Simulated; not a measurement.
# PrBOs4: from a guess to a relaxed structure, part 3 of 4

Where does this trial cell of PrBOs4 go when cell and atoms are let free?

DFT PBE, scalar-relativistic, plane waves, PAW; 4f electrons in the core of a trivalent norm-conserving potential. The steps go on from the part before.

## Step 4: Spin check on a coarse mesh

The input, input.yaml:

```yaml
crystal:
  lattice:
    - [0.0, 3.7299900432, 3.7299900432]
    - [3.7299900432, 0.0, 3.7299900432]
    - [3.7299900432, 3.7299900432, 0.0]
  atoms:
    - { symbol: Pr, position: [0.5, 0.5, 0.5] }
    - { symbol: B, position: [0.75, 0.75, 0.75] }
    - { symbol: Os, position: [0.1238088021, 0.1238088021, 0.1238088021], spin: 1.0 }
    - { symbol: Os, position: [0.1238088021, 0.1238088021, 0.6285735937], spin: 1.0 }
    - { symbol: Os, position: [0.6285735937, 0.1238088021, 0.1238088021], spin: 1.0 }
    - { symbol: Os, position: [0.1238088021, 0.6285735937, 0.1238088021], spin: 1.0 }
basis:
  ecutwfc: 660
kpoints:
  mp_grid: { grid: [4, 4, 4] }
hamiltonian:
  xc: pbe
  pseudopotentials:
    kind: paw
    paw: { Pr: "pseudopotentials/pbe/nc/lanthanide_3plus/Pr.nc.paw" }
scf:
  occupations: { method: gaussian, width: 0.1 }
  lower_state_search: "off"
output:
  forces: true
  stress: true
  eigenvalues: true
  populations: true
magnetization:
  spin_polarized: true
```

Run with:

```console
$ dft run input.yaml --threads 1 --pin off --max-ram 2560MiB --backend cpu --events-out ev --progress --plain --runs-dir out
```

What it wrote, shortened:

```text
[...]
SCF converged after 19 iterations
Magnetization: 0.4493 μB (39.2246 up, 38.7754 down)
Absolute magnetization: 0.4536 μB (∫|ρ↑−ρ↓|, with the PAW one-centre terms)
Spin contamination: 0.0011 ħ² per cell (⟨S²⟩ above its minimum at these occupations)
[...]
        0.000000       0.117198      -0.000000
        0.000000      -0.000000       0.117198
  P = ⅓ Tr σ = 0.1172 GPa (1.172 kbar)
--- Band table (eV; the first three rows and the last of 16) ---
[...]
--- Löwdin populations: 6 sites ---
  site symbol       q [e]    m [muB]
     0     Pr     11.2384    -0.0029
     1      B      3.5003     0.0043
     2     Os     15.6918     0.1114
     3     Os     15.6918     0.1114
     4     Os     15.6918     0.1114
     5     Os     15.6918     0.1114
  spilling = 0.006337 (of n_electrons = 78.000000)
```

Run time: 28 s. Hardware: 1 thread of Intel Xeon at 2.70GHz, shared host; peak memory 0.48 GiB.

By site:

| atom | moment in the atom's sphere (μB) | Löwdin electrons |
| --- | --- | --- |
| Pr1 | 0.00 | 11.24 |
| B2 | 0.01 | 3.50 |
| Os3 | 0.09 | 15.69 |
| Os4 | 0.09 | 15.69 |
| Os5 | 0.09 | 15.69 |
| Os6 | 0.09 | 15.69 |

The Löwdin counts miss 0.49 of the 78 electrons, which the atomic orbitals do not span, so they are no charges.

The same cell is solved with trial moments on Os. The largest site moment that stays is 0.09 μB and the cell's total 0.45 μB. The workflow keeps spin only above 0.25 μB on a site, so the next run goes without spin, although a moment survived, so a magnetic state may lie a little lower.

## Step 5: Relaxation on the finer mesh

The end of the coarse run is made exact in the group found at a tolerance of 0.06 Å and reduced to its primitive cell.

The input, input.yaml:

```yaml
crystal:
  lattice:
    - [0.0, 3.7299900432, 3.7299900432]
    - [3.7299900432, 0.0, 3.7299900432]
    - [3.7299900432, 3.7299900432, 0.0]
  atoms:
    - { symbol: Pr, position: [0.5, 0.5, 0.5] }
    - { symbol: B, position: [0.75, 0.75, 0.75] }
    - { symbol: Os, position: [0.1238088021, 0.1238088021, 0.1238088021] }
    - { symbol: Os, position: [0.1238088021, 0.1238088021, 0.6285735937] }
    - { symbol: Os, position: [0.6285735937, 0.1238088021, 0.1238088021] }
    - { symbol: Os, position: [0.1238088021, 0.6285735937, 0.1238088021] }
basis:
  ecutwfc: 660
kpoints:
  mp_grid: { grid: [10, 10, 10] }
hamiltonian:
  xc: pbe
  pseudopotentials:
    kind: paw
    paw: { Pr: "pseudopotentials/pbe/nc/lanthanide_3plus/Pr.nc.paw" }
scf:
  occupations: { method: gaussian, width: 0.1 }
output:
  forces: true
  stress: true
  eigenvalues: true
  write_density: true
  write_potential: true
  elf: true
  volumetric_format: npy
relax:
  adjacent_minimum: "off"
  f_tol: 0.01
  max_steps: 80
  cell: { stress_tol: 0.05 }
```

Run with:

```console
$ dft run input.yaml --threads 1 --pin off --max-ram 2560MiB --backend cpu --events-out ev --progress --plain --runs-dir out
```

What it wrote:

```text
Warning: RAYON_NUM_THREADS=1 ignored (pool sized by the plan → 1); use --threads N
Pr: read from a norm-conserving record beside PAW files; such a site has no one-centre terms, and under a hybrid no exact exchange with its core (scaled_semilocal), whatever hamiltonian.pseudopotentials.frozen_core_exchange says
Engine: dft, x86_64-unknown-linux-gnu
Pseudopotentials: kind: paw
Pseudopotential: Pr, nc, valence charge 11, recommended cutoff 653.07327 eV (normal), <dir>
Pseudopotential: B, paw, valence charge 3, recommended cutoff 420 eV (normal), B.paw
Pseudopotential: Os, paw, valence charge 16, recommended cutoff 420 eV (normal), Os.paw
Functional definition: PBE
  parameter kappa = 0.804
  parameter beta = 0.06672455060314922
  exchange = pbe_x(kappa = kappa, mu = beta*pi^2/3)
  correlation = pbe_c(beta = beta)
Crystal: 6 atoms, lattice volume = 103.789 Å³
Basis set: ecut = 660 eV, 4015 PW (Γ), exchange–correlation on 90×90×90 points (8 copies of the dense FFT grid, shifted against one another)
Bands: 47, of which v1, the nominal top of the filled ones, is band 39 counted from 1 (38 counted from 0)
Symmetry: 24 space group operations
Space group: F-43m (ITA 216), of the structure as read, at distance tolerance 4.7e-5 Å
k-points: 47 of 1000 (time reversal used)
Non-local potential: Pr, projectors of the file, l = 0: 2, l = 1: 2, l = 2: 2, l = 3: 1
Non-local potential: B, projectors of the file, l = 0: 2, l = 1: 2, l = 2: 1
Non-local potential: Os, projectors of the file, l = 0: 3, l = 1: 2, l = 2: 2, l = 3: 1
PAW form: soft (Blöchl's): semilocal exchange-correlation on the pseudo side does not see the compensation charge
PAW one-centre angular grid: B, 110 points (default); XC on 64 Gauss nodes
PAW one-centre angular grid: Os, 590 points (default); XC on 64 Gauss nodes
Initial density: superposition of atomic densities (chi_scale 0.1, normalization cell, long waves kept (reshape's long-wave potential 0.00 eV rms))
Initial wavefunctions: pseudopotential atomic-orbital guess
Functional: x = pbe(κ = 0.804, μ = 0.2195149727645171), c = pbe(β = 0.06672455060314922)
SCF iter   1: F=—  HF=-46694.292800 eV  |F-HF|=—  |Δ(HF+E_count)|=         —  Δρ=8.70e-2  dr2=1.71e1  ethr=3.10e-3  ⟨swp⟩=4.8  Hψ=7147  notcnv=0
preconditioner: auto → Kerker (q_TF=auto, 2.601 Å⁻¹)  [metal: Δε(μ)=0.019 eV  Ē_g=7.095 eV  σ=0.100 eV  W_gap=0.10  n_scr=26 (ndim 8)  ℏωp=24.2 eV  f_vac=0.000  D(μ)=6.26/eV (n_scr^D=58)]
SCF iter   2: F=—  HF=-46691.487227 eV  |F-HF|=—  |Δ(HF+E_count)|=    2.81e0  Δρ=3.82e-2  dr2=3.40e0  ethr=3.10e-3  ⟨swp⟩=2.2  Hψ=3669  notcnv=0  defer=82
SCF iter   3: F=—  HF=-46690.755110 eV  |F-HF|=—  |Δ(HF+E_count)|=   7.32e-1  Δρ=6.76e-3  dr2=1.20e-1  ethr=3.10e-3  ⟨swp⟩=2.4  Hψ=3348  notcnv=0  defer=82
SCF iter   4: F=—  HF=-46690.723062 eV  |F-HF|=—  |Δ(HF+E_count)|=   3.20e-2  Δρ=1.30e-3  dr2=1.64e-3  ethr=1.54e-4  ⟨swp⟩=2.1  Hψ=3288  notcnv=0  defer=78
SCF iter   5: F=—  HF=-46690.722984 eV  |F-HF|=—  |Δ(HF+E_count)|=   7.82e-5  Δρ=4.11e-4  dr2=3.71e-4  ethr=2.10e-6  ⟨swp⟩=2.2  Hψ=3154  notcnv=0  defer=69
SCF iter   6: F=—  HF=-46690.722901 eV  |F-HF|=—  |Δ(HF+E_count)|=   8.28e-5  Δρ=8.09e-5  dr2=5.98e-6  ethr=4.76e-7  ⟨swp⟩=2.0  Hψ=3171  notcnv=0  defer=69
SCF iter   7: F=—  HF=-46690.722783 eV  |F-HF|=—  |Δ(HF+E_count)|=   1.18e-4  Δρ=1.51e-5  dr2=3.13e-7  ethr=7.67e-9  ⟨swp⟩=2.0  Hψ=3233  notcnv=0  defer=69
SCF iter   8: F=-46690.722783 eV  HF=-46690.722783 eV  |F-HF|=4.86e-9  |Δ(HF+E_count)|=   4.78e-9  Δρ=2.89e-6  dr2=1.11e-8  ethr=1.28e-10  ⟨swp⟩=15.0  Hψ=14657  notcnv=0
SCF 1 converged in 8 iterations: F = -46690.722783 eV  dr2 = 1.11e-8
relax step   1: F+E_penalty+E_count = -46690.72278307 eV  Δ(F+E_penalty+E_count) = +0.000e0 eV  max|allowed force component| = 2.213e-2 eV/Å  Δτ_max = 0.0000 Å  P = -0.048 GPa  Ω = 103.789 Å³  (8 SCF iters, dr2 threshold 1.00e-7 eV, accepted)
Crystal: 6 atoms, lattice volume = 103.698 Å³
Initial density: handed on by an earlier stage of this run
Initial wavefunctions: those handed on with the density
iter 1 solved again at ethr=1.32e-7 eV; its pass at ethr=3.10e-3 eV (dr2=1.03e-4 eV) is discarded
SCF iter   1: F=—  HF=-46690.722945 eV  |F-HF|=—  |Δ(HF+E_count)|=         —  Δρ=2.53e-4  dr2=1.23e-4  ethr=1.32e-7  ⟨swp⟩=2.2  Hψ=8415  notcnv=0
preconditioner: auto → Kerker (q_TF=auto, 2.602 Å⁻¹)  [metal: Δε(μ)=0.029 eV  Ē_g=6.607 eV  σ=0.100 eV  W_gap=0.16  n_scr=26 (ndim 8)  ℏωp=24.2 eV  f_vac=0.000  D(μ)=9.09/eV (n_scr^D=112)]
SCF iter   2: F=—  HF=-46690.722933 eV  |F-HF|=—  |Δ(HF+E_count)|=   1.23e-5  Δρ=1.39e-4  dr2=4.18e-5  ethr=1.32e-7  ⟨swp⟩=1.2  Hψ=2244  notcnv=0
SCF iter   3: F=—  HF=-46690.722919 eV  |F-HF|=—  |Δ(HF+E_count)|=   1.33e-5  Δρ=1.49e-5  dr2=2.74e-7  ethr=5.36e-8  ⟨swp⟩=2.0  Hψ=3087  notcnv=0
SCF iter   4: F=—  HF=-46690.722815 eV  |F-HF|=—  |Δ(HF+E_count)|=   1.04e-4  Δρ=3.94e-6  dr2=1.60e-8  ethr=3.92e-11  ⟨swp⟩=6.1  Hψ=14083  notcnv=0
iter 5 did not close the SCF: its close was put off for the readings that it lacked (scf_convergence_deferred on its scf_iter line)
SCF iter   5: F=-46690.722815 eV  HF=-46690.722815 eV  |F-HF|=1.46e-10  |Δ(HF+E_count)|=   1.97e-9  Δρ=8.60e-7  dr2=7.51e-10  ethr=2.05e-11  ⟨swp⟩=2.0  Hψ=2995  notcnv=0
SCF iter   6: F=-46690.722815 eV  HF=-46690.722815 eV  |F-HF|=0.00e0  |Δ(HF+E_count)|=  5.82e-11  Δρ=1.68e-7  dr2=3.02e-11  ethr=1.00e-12  ⟨swp⟩=4.9  Hψ=11249  notcnv=0
SCF 2 converged in 6 iterations: F = -46690.722815 eV  dr2 = 3.02e-11
relax step   2: F+E_penalty+E_count = -46690.72281474 eV  Δ(F+E_penalty+E_count) = -3.166e-5 eV  max|allowed force component| = 1.317e-2 eV/Å  Δτ_max = 0.0016 Å  P = +0.119 GPa  Ω = 103.698 Å³  energy of the carried Pulay correction = +2.204e-6 eV  (6 SCF iters, accepted)
Crystal: 6 atoms, lattice volume = 103.771 Å³
iter 1 solved again at ethr=2.72e-8 eV; its pass at ethr=3.10e-3 eV (dr2=2.12e-5 eV) is discarded
SCF iter   1: F=—  HF=-46690.722869 eV  |F-HF|=—  |Δ(HF+E_count)|=         —  Δρ=1.04e-4  dr2=2.42e-5  ethr=2.72e-8  ⟨swp⟩=2.3  Hψ=8860  notcnv=0
preconditioner: auto → Kerker (q_TF=auto, 2.602 Å⁻¹)  [metal: Δε(μ)=0.028 eV  Ē_g=6.603 eV  σ=0.100 eV  W_gap=0.16  n_scr=26 (ndim 8)  ℏωp=24.2 eV  f_vac=0.000  D(μ)=9.11/eV (n_scr^D=112)]
SCF iter   2: F=—  HF=-46690.722865 eV  |F-HF|=—  |Δ(HF+E_count)|=   3.65e-6  Δρ=5.64e-5  dr2=8.08e-6  ethr=2.72e-8  ⟨swp⟩=1.0  Hψ=2214  notcnv=0
SCF iter   3: F=—  HF=-46690.722863 eV  |F-HF|=—  |Δ(HF+E_count)|=   2.01e-6  Δρ=7.28e-6  dr2=1.01e-7  ethr=1.04e-8  ⟨swp⟩=2.0  Hψ=3088  notcnv=0
iter 4 did not close the SCF: its close was put off for the readings that it lacked (scf_convergence_deferred on its scf_iter line)
SCF iter   4: F=-46690.722863 eV  HF=-46690.722863 eV  |F-HF|=2.73e-9  |Δ(HF+E_count)|=   2.76e-8  Δρ=2.43e-6  dr2=6.72e-9  ethr=1.29e-10  ⟨swp⟩=2.0  Hψ=3080  notcnv=0
iter 5 did not close the SCF: its close was put off for the readings that it lacked (scf_convergence_deferred on its scf_iter line)
SCF iter   5: F=-46690.722863 eV  HF=-46690.722863 eV  |F-HF|=4.37e-11  |Δ(HF+E_count)|=   1.04e-9  Δρ=4.65e-7  dr2=2.18e-10  ethr=8.62e-12  ⟨swp⟩=2.0  Hψ=3226  notcnv=0
SCF iter   6: F=-46690.722863 eV  HF=-46690.722863 eV  |F-HF|=2.18e-11  |Δ(HF+E_count)|=  1.46e-11  Δρ=8.18e-8  dr2=6.22e-12  ethr=1.00e-12  ⟨swp⟩=5.0  Hψ=10920  notcnv=0
SCF 3 converged in 6 iterations: F = -46690.722863 eV  dr2 = 6.22e-12
relax step   3: F+E_penalty+E_count = -46690.72286329 eV  Δ(F+E_penalty+E_count) = -4.855e-5 eV  max|allowed force component| = 9.563e-4 eV/Å  Δτ_max = 0.0006 Å  P = -0.019 GPa  Ω = 103.771 Å³  energy of the carried Pulay correction = +4.416e-7 eV  (6 SCF iters, accepted)
Initial wavefunctions: pseudopotential atomic-orbital guess (no wavefunctions were taken with the density)
iter 1 solved again at ethr=1.29e-7 eV; its pass at ethr=3.10e-3 eV (dr2=1.01e-4 eV) is discarded
SCF iter   1: F=—  HF=-46690.723021 eV  |F-HF|=—  |Δ(HF+E_count)|=         —  Δρ=5.86e-7  dr2=2.64e-10  ethr=1.29e-7  ⟨swp⟩=3.1  Hψ=12849  notcnv=0
eigensolver tolerance schedule: the retry pair's looser diagonalisation over-reported the residual by 381817.89 of it (diagonalisation noise at an unbounded share of the residual, at the tolerance the schedule requests for it); recorded, not acted on — ethr = c·dr2/N_el stays at c = 1.0e-1
preconditioner: auto → Kerker (q_TF=auto, 2.602 Å⁻¹)  [metal: Δε(μ)=0.028 eV  Ē_g=6.604 eV  σ=0.100 eV  W_gap=0.16  n_scr=26 (ndim 8)  ℏωp=24.2 eV  f_vac=0.000  D(μ)=9.10/eV (n_scr^D=112)]
SCF iter   2: F=—  HF=-46690.722862 eV  |F-HF|=—  |Δ(HF+E_count)|=   1.59e-4  Δρ=2.92e-7  dr2=5.73e-11  ethr=1.00e-12  ⟨swp⟩=6.5  Hψ=16224  notcnv=0
iter 3 did not close the SCF: its close was put off for the readings that it lacked (scf_convergence_deferred on its scf_iter line)
SCF iter   3: F=-46690.722862 eV  HF=-46690.722862 eV  |F-HF|=4.37e-11  |Δ(HF+E_count)|=  7.28e-12  Δρ=1.93e-7  dr2=2.51e-11  ethr=1.00e-12  ⟨swp⟩=1.0  Hψ=2209  notcnv=0
iter 4 did not close the SCF: its close was put off for the readings that it lacked (scf_convergence_deferred on its scf_iter line)
SCF iter   4: F=-46690.722862 eV  HF=-46690.722862 eV  |F-HF|=7.28e-12  |Δ(HF+E_count)|=  7.28e-12  Δρ=4.52e-8  dr2=1.80e-12  ethr=1.00e-12  ⟨swp⟩=1.0  Hψ=2209  notcnv=0
iter 5 did not close the SCF: its close was put off for the readings that it lacked (scf_convergence_deferred on its scf_iter line)
SCF iter   5: F=-46690.722862 eV  HF=-46690.722862 eV  |F-HF|=2.18e-11  |Δ(HF+E_count)|=  1.46e-11  Δρ=9.17e-9  dr2=9.08e-14  ethr=1.00e-12  ⟨swp⟩=1.0  Hψ=2209  notcnv=0
iter 6 did not close the SCF: its close was put off for the readings that it lacked (scf_convergence_deferred on its scf_iter line)
SCF iter   6: F=-46690.722862 eV  HF=-46690.722862 eV  |F-HF|=0.00e0  |Δ(HF+E_count)|=  2.18e-11  Δρ=5.02e-9  dr2=2.24e-14  ethr=1.00e-12  ⟨swp⟩=1.0  Hψ=2209  notcnv=0
SCF iter   7: F=-46690.722862 eV  HF=-46690.722862 eV  |F-HF|=2.91e-11  |Δ(HF+E_count)|=  7.28e-12  Δρ=3.48e-9  dr2=9.61e-15  ethr=1.00e-12  ⟨swp⟩=2.0  Hψ=5673  notcnv=0
SCF 4 converged in 7 iterations: F = -46690.722862 eV  dr2 = 9.61e-15
relax step   4: F+E_penalty+E_count = -46690.72286218 eV  Δ(F+E_penalty+E_count) = +1.109e-6 eV  max|allowed force component| = 9.564e-4 eV/Å  Δτ_max = 0.0000 Å  P = -0.019 GPa  Ω = 103.771 Å³  stress off target by 1.94e-2 GPa  SCF on the basis re-selected at this cell (its energy is not comparable with the rows above)  (7 SCF iters)
basis re-selected at this cell: Δ(F+E_penalty+E_count) = +1.109e-6 eV, ΔP = +0.000 GPa vs the last step (what re-selecting the basis moved, of the pressure what is left beyond the Pulay correction that the steps carried, after the strain that the cell walked since its last selection, with what the two solves' SCF thresholds leave and, on support functions, any second-order correction that the steps lacked; it is no measure of the basis error at this ecutwfc). This SCF's stress stands 1.94e-2 GPa from its target on what of the cell is left free (relax.cell.stress_tol is 5.00e-2 GPa) and its largest allowed force component is 9.56e-4 eV/Å (relax.f_tol is 1.00e-2 eV/Å): within both
SCF converged after 7 iterations
Free energy (F): -46690.722862 eV
Harris-Foulkes:  -46690.722862 eV  (|F-HF|=2.91e-11)
Internal energy: -46690.677338 eV  (E = F + TS)
E sigma→0 (E₀):  -46690.700100 eV
Entropy (-TS):   -0.045524 eV (-7.587 meV/atom)
Fermi energy:    17.748167 eV
--- Per-component energies (eV) ---
  E_band       = -689.245775
  E_kinetic    = 2517.545810
  E_local      = -5902.443792  (includes V_loc(G=0)·N_el)
  E_nonlocal   = 71.993834
  E_hartree    = 2402.363243
  E_xc         = -1326.174101
  E_vxc        = -1340.534713  (∫ρ·V_xc dr)
  E_paw        = -36125.539831  (= ΣΔE_a)
  E_vpaw       = -840.533067  (= ΣTr[D̂ρ^β])
  E_aug_tail   = -0.000333  (compensation charges beyond the density's cutoff)
  E_ewald      = -8328.422170
  E_smearing   = -0.045524  (= −TS)
  E_closure    = 0.000000  (closes the sum)
  Σ components = -46690.722862   (vs F -46690.722862, Δ=0.00e0)
--- Forces (eV/Å), atoms counted from 1 ---
  atom   1  Pr     0.00000000    -0.00000000    -0.00000000
  atom   2  B     -0.00000000    -0.00000000    -0.00000000
  atom   3  Os    -0.00095637    -0.00095637    -0.00095637
  atom   4  Os     0.00095637     0.00095637    -0.00095637
  atom   5  Os    -0.00095637     0.00095637     0.00095637
  atom   6  Os     0.00095637    -0.00095637     0.00095637
  max |Σ_I F_I| component: 5.38e-17 eV/Å
--- Stress (GPa, compression-positive) ---
       -0.019447       0.000000       0.000000
        0.000000      -0.019447       0.000000
        0.000000       0.000000      -0.019447
  P = ⅓ Tr σ = -0.0194 GPa (-0.194 kbar)
--- Band table (eV; the first three rows and the last of 47) ---
  k-point 0: bands = ["-68.3511", "-68.2560", "-68.2560", "-68.2560", "-28.6977", "-28.0229", "-28.0229", "-28.0229", "-27.7835", "-27.7835", "-27.4020", "-27.4020", "-27.4020", "-27.3840", "-27.3840", "-27.3840", "-17.1297", "0.6422", "0.6422", "0.6422", "8.4875", "10.5303", "12.0449", "12.0449", "12.0449", "13.6222", "13.6222", "13.6842", "13.6842", "13.6842", "16.1613", "17.3580", "17.3580", "17.3580", "17.6445", "17.6445", "17.9672", "17.9672", "17.9672", "18.0430", "18.0430", "18.0430", "19.4031", "19.4031", "19.7358", "21.3386", "21.3386"]
  k-point 1: bands = ["-68.3494", "-68.2577", "-68.2560", "-68.2560", "-28.6803", "-28.0204", "-28.0151", "-28.0151", "-27.7796", "-27.7796", "-27.4249", "-27.4078", "-27.4078", "-27.3907", "-27.3907", "-27.3840", "-17.1290", "0.6335", "0.6433", "0.6433", "8.6065", "10.5990", "12.0615", "12.1106", "12.1106", "13.5606", "13.6228", "13.6228", "13.7835", "13.7835", "16.2175", "17.1878", "17.1885", "17.1885", "17.4283", "17.4283", "17.9392", "17.9392", "17.9540", "18.0513", "18.0513", "18.1465", "19.4572", "19.6681", "19.6681", "21.1692", "21.1692"]
  k-point 2: bands = ["-68.3446", "-68.2626", "-68.2560", "-68.2560", "-28.6322", "-28.0119", "-27.9946", "-27.9946", "-27.7664", "-27.7664", "-27.4892", "-27.4394", "-27.4394", "-27.3952", "-27.3952", "-27.3839", "-17.1273", "0.6112", "0.6465", "0.6465", "8.9435", "10.7582", "12.1354", "12.2889", "12.2889", "13.3434", "13.6807", "13.6807", "14.0295", "14.0295", "16.1429", "16.6436", "16.6436", "16.7892", "17.0414", "17.0414", "17.9198", "17.9703", "17.9703", "18.0079", "18.2055", "18.2055", "19.2996", "19.5946", "19.5946", "21.2943", "21.2943"]
  k-point 46: bands = ["-68.3092", "-68.2981", "-68.2560", "-68.2560", "-28.2753", "-28.2043", "-27.8427", "-27.8260", "-27.7305", "-27.6824", "-27.6592", "-27.6372", "-27.5070", "-27.5005", "-27.4463", "-27.4450", "-17.1204", "0.5962", "0.6260", "0.6322", "11.0467", "11.5815", "11.8364", "13.3371", "13.5771", "13.6689", "13.8093", "14.2328", "14.5432", "14.6121", "14.7195", "15.0142", "15.5850", "15.5859", "15.7358", "16.2694", "16.5153", "16.6344", "16.9370", "17.2724", "18.2144", "18.5813", "18.6672", "19.3725", "19.6458", "20.1294", "21.5777"]
--- Relaxed structure (3 steps of the walk, 3 accepted, 1 SCFs on fresh bases) ---
  F+E_penalty+E_count = -46690.72286218 eV   max|allowed force component| = 9.564e-4 eV/Å   (the final SCF, on the basis selected at the relaxed cell)
  cell:  # Å, volume = 103.7710 Å³
    - [-4.585834829606033e-34, 3.729769584304636, 3.729769584304636]
    - [3.729769584304636, -6.114446439474708e-34, 3.729769584304636]
    - [3.729769584304636, 3.729769584304636, -4.229158787303339e-33]
  atoms:
    - { symbol: Pr, position: [0.5, 0.5, 0.5] }
    - { symbol: B, position: [0.7500000000000001, 0.7500000000000001, 0.7500000000000001] }
    - { symbol: Os, position: [0.12388885556314465, 0.12388885556314465, 0.12388885556314465] }
    - { symbol: Os, position: [0.12388885556314465, 0.12388885556314465, 0.6283334333105662] }
    - { symbol: Os, position: [0.6283334333105662, 0.12388885556314466, 0.12388885556314466] }
    - { symbol: Os, position: [0.12388885556314466, 0.6283334333105662, 0.12388885556314466] }
```

Run time: 2.7 min. Hardware: 1 thread of Intel Xeon at 2.70GHz, shared host; peak memory 0.63 GiB.

The steps of the relaxation:

| step | energy from step 1 (eV/cell) | largest force component (eV/Å) | pressure (GPa) | volume (Å³) |
| --- | --- | --- | --- | --- |
| 1 | 0.0000 | 0.0221 | -0.05 | 103.79 |
| 2 | 0.0000 | 0.0132 | 0.12 | 103.70 |
| 3 | -0.0001 | 0.0010 | -0.02 | 103.77 |
| 4 | -0.0001 | 0.0010 | -0.02 | 103.77 |

Step 1 is the start. Step 4 repeats the geometry before it on a plane-wave basis chosen anew for that cell, so its energy need not be comparable with the rows above.

Lengths and angles in the start's conventional setting:

|  | before | after | change |
| --- | --- | --- | --- |
| a (Å) | 7.460 | 7.460 | 0.0 % |
| b (Å) | 7.460 | 7.460 | 0.0 % |
| c (Å) | 7.460 | 7.460 | 0.0 % |
| volume (Å³/atom) | 17.30 | 17.30 | 0.0 % |
| shortest distance (Å) | 2.612 | 2.614 | +0.1 % |
| space group (0.01 Å) | F-43m | F-43m | same |

Forces and stress were held to the start's 24 operations: a distortion of lower symmetry was not tested.

Axes a, b and c in the maps are those of this run's conventional cell (a, b, c = 7.460, 7.460, 7.460 Å).

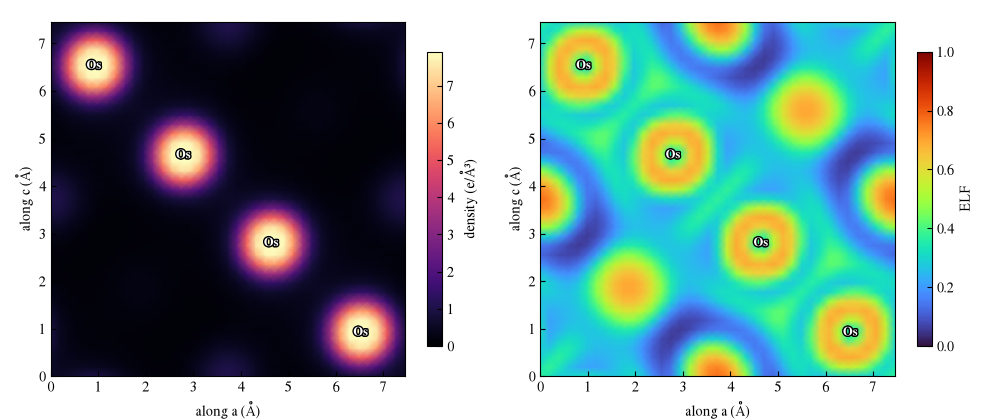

Density (left) and ELF (right) in a lattice plane of the grid's cell (edges 7.46 and 7.46 Å, at 0.124 of the third edge), which holds Os. Only atoms in the plane are labelled. Both are smooth fields of the valence electrons: close to the nuclei they are not physical.

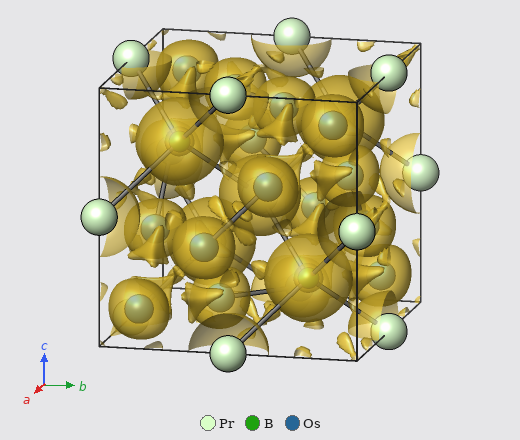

Surface of ELF = 0.40, drawn in one cell.

The highest ELF values outside the cores: 0.79 in the shell around B, 0.8 Å from B; 0.45 between the atoms, 1.7 Å from Os.

[end of part 3 of 4]
